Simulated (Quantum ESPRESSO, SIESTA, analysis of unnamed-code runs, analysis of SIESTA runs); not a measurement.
# Where As_Al puts its levels in AlAs (F-43m) (SIESTA), part 3 of 3

Question: at which Fermi levels does As_Al in AlAs (F-43m) change its charge? Model: a cell of 54 host atoms with 1 Al taken out and 1 As put in.

SIESTA 5.4.2; SIESTA numerical-orbital DFT, PBEsol, DZP basis, PseudoDojo 0.4.1 potentials converted to PSML; charged supercells in a uniform background, point-charge correction with alignment at far sites.

So far. Step 2 (Band edges): The gap at this level is 1.52 eV.

### 3. Relaxing each charge state (continued)

Level of this step: SIESTA numerical-orbital DFT, PBEsol, DZP basis, PseudoDojo 0.4.1 potentials converted to PSML; relaxation of all atoms of a defect supercell at fixed charge in a uniform background (SIESTA).

The states that were run, at 2×2×2 shifted by half a step, on 1 MPI rank of Arm Neoverse N1, shared host:

| charge | moment (μB) | outcome | structures computed | largest displacement of a host atom from its site (Å) | lowest empty less highest filled level (eV) |
| --- | --- | --- | --- | --- | --- |
| 0 | 0 | converged | 6 | 0.17 | 0.81 |
| +1 | 1 | converged | 6 | 0.14 | -0.28 |
| +2 | 0 | converged | 6 | 0.10 | 0.27 |
| −1 | 1 | converged | 8 | 0.18 | -0.16 |
| −2 | 0 | converged | 23 | 0.21 | 0.10 |
| +2 | 2 | converged | 6 | 0.14 | -0.87 |

At charge +1, −1 and +2 (moment 2 μB) filled and empty levels, counted over both spins and all k-points, touch or overlap: the last carrier shares a level or a band, or the held moment keeps an electron of one spin above an empty level of the other.

Against the host's sites the lattice moves most at charge −2 (0.21 Å); the smallest move among the states is 0.10 Å.

### 4. Corrections and levels

A charged cell interacts with its images and the background. The point-charge term, screened by the static dielectric constant, takes that out, and the potential far from the defect is aligned with the host's. Chemical potentials: Al (fcc) and As (grey arsenic (A7)), run alike.

By state, in eV; the first energy still holds the atoms taken out or put in:

| charge | moment (μB) | energy over the host, electrons at the valence top | point-charge term | potential shift at far sites | its spread | correction |
| --- | --- | --- | --- | --- | --- | --- |
| −2 | 0 | -2812.85 | 0.614 | 0.071 | 0.011 | 0.471 |
| −1 | 1 | -2814.59 | 0.153 | 0.039 | 0.007 | 0.115 |
| 0 | 0 | -2816.33 | 0.000 | - | - | 0.000 |
| +1 | 1 | -2817.09 | 0.153 | -0.003 | 0.014 | 0.150 |
| +2 | 0 | -2817.64 | 0.614 | -0.018 | 0.032 | 0.578 |
| +2 | 2 | -2816.96 | 0.614 | -0.072 | 0.017 | 0.469 |

Potentials at atomic sites for charge −2, some of the atoms; distances and the model charge refer to the site on which the defect was built:

| atom | distance from that site (Å) | potential less the host's (eV) | point-charge model (eV) |
| --- | --- | --- | --- |
| As18 | 2.572 | 0.109 | 0.301 |
| Al17 | 4.029 | 0.030 | 0.018 |
| Al31 | 4.046 | 0.044 | 0.016 |
| Al21 | 4.061 | -0.021 | 0.015 |
| As46 | 4.720 | -0.053 | -0.045 |
| As14 | 4.731 | -0.038 | -0.046 |
| Al39 | 5.693 | -0.036 | -0.103 |
| As42 | 6.203 | -0.027 | -0.085 |
| Al11 | 6.964 | -0.034 | -0.103 |
| Al9 | 6.972 | -0.039 | -0.103 |
| As2 | 7.398 | -0.050 | -0.126 |

Over the charge states the far sites scatter by a standard deviation of up to 0.03 eV about the model once its mean shift is taken off, which is the uncertainty of the alignment.

Limit set by the element alone; other compounds of these elements are not counted. Chemical potentials from the elements' reference states: Al 0.00 eV, As -1.01 eV. Formation energies (Al-rich), with the Fermi level at the valence top and at the conduction bottom (gap 1.52 eV):

| charge | at valence top (eV) | at conduction bottom (eV) | correction included (eV) |
| --- | --- | --- | --- |
| +2 | 2.66 | 5.69 | 0.58 |
| +1 | 2.78 | 4.30 | 0.15 |
| 0 | 3.39 | 3.39 | 0.00 |
| −1 | 5.25 | 3.73 | 0.11 |
| −2 | 7.35 | 4.31 | 0.47 |

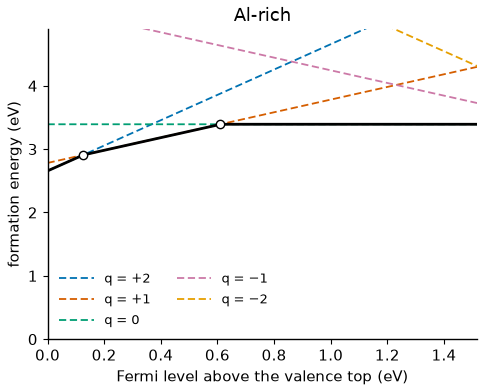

Formation energy against Fermi level; the thick line follows the lowest charge state and circles mark the transition levels.

Limit set by the element alone; other compounds of these elements are not counted. Chemical potentials from the elements' reference states: As 0.00 eV, Al -1.01 eV. Formation energies (As-rich), with the Fermi level at the valence top and at the conduction bottom (gap 1.52 eV):

| charge | at valence top (eV) | at conduction bottom (eV) | correction included (eV) |
| --- | --- | --- | --- |
| +2 | 0.64 | 3.67 | 0.58 |
| +1 | 0.77 | 2.28 | 0.15 |
| 0 | 1.38 | 1.38 | 0.00 |
| −1 | 3.23 | 1.71 | 0.11 |
| −2 | 5.33 | 2.30 | 0.47 |

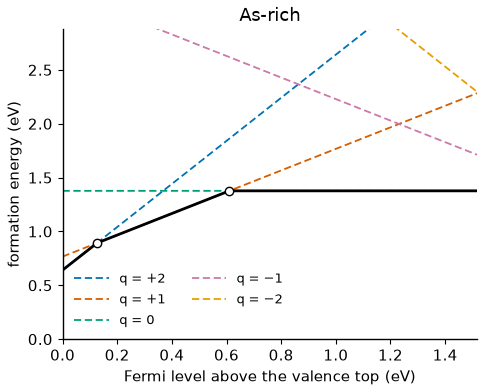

Formation energy against Fermi level; the thick line follows the lowest charge state and circles mark the transition levels.

So at this level: (+2/+1) at 0.13 eV (0.55 without the correction), (+1/0) at 0.61 eV (0.76 without the correction), (0/−1) at 1.85 eV (1.74 without the correction) and (−1/−2) at 2.10 eV (1.74 without the correction), in a gap of 1.52 eV. (0/−1) and (−1/−2) lie outside the gap, so the charge beyond is not the lowest at any Fermi level in the gap, within the error of the correction.

Charge transition levels, in eV, zero at the valence-band top of the host:

|  | conduction bottom | valence top |
| --- | --- | --- |
| As_Al | 1.52 | 0.00 |

|  | level | energy (eV) |
| --- | --- | --- |
| As_Al | (+2/+1) | 0.13 |
| As_Al | (+1/0) | 0.61 |
| As_Al | (0/−1) | 1.85 |

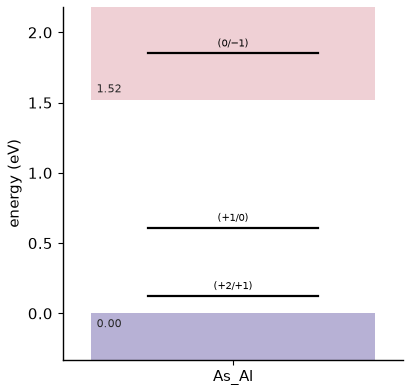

Charge transition levels. Shaded: valence and conduction bands.

### 5. Outcome

```
gap of the host (SIESTA, PBEsol)                  : 1.52 eV
level (plus 2/plus 1), SIESTA, PBEsol, DZP, 2×2×2 : 0.13 eV above the valence top
level (plus 1/0), SIESTA, PBEsol, DZP, 2×2×2      : 0.61 eV above the valence top
```

What this shows: At the level trusted most (SIESTA, PBEsol, DZP, 2×2×2) the charge changes at 0.13 eV (+2/+1) and 0.61 eV (+1/0) above the valence top, in a gap of 1.52 eV. (+2/+1) lies within 0.15 eV of a band edge, so whether the charge beyond is stable at all is within the error of the correction. Of the charges placed (−2, −1, 0, +1 and +2), the lowest changes at 0.13 eV (+2/+1) and 0.61 eV (+1/0) above the valence top, in a gap of 1.52 eV. (0/−1) and (−1/−2) reach a band edge before or after the correction; the carrier may then sit in a band, where the point-charge correction doesn't apply and the value depends on how these k-points fill the band, which is not corrected here. Only the charges −2, −1, 0, +1 and +2 were placed; others may be stable too. Limits: PBEsol makes the gap too small and tends to spread out bound carriers.

[Logs are printed without paths, hosts, clocks, repeated set-up lines and the standing remarks that a program may print on its own settings, such as how far it seeks lower states.]

[Hosts, paths, dates, database ids (printed as entryN), source tags and the programs' standing remarks are cut or masked in the printed files.]

[For some hosts the program warned that the k-mesh of the response run may be too coarse for force constants and the static dielectric constant; such warnings are not shown here.]

[Charge tables in the logs are Mulliken or Hirshfeld populations, whose sizes and signs can differ; where basis functions stand at a vacancy, SIESTA counts their charge against the missing atom's valence.]

[In relaxation paths of CP2K, step 0 can be the structure after the first move, since the trajectory file begins there, and the last row can be the final structure solved once more.]

[This study's Quantum ESPRESSO runs used version 7.5.]
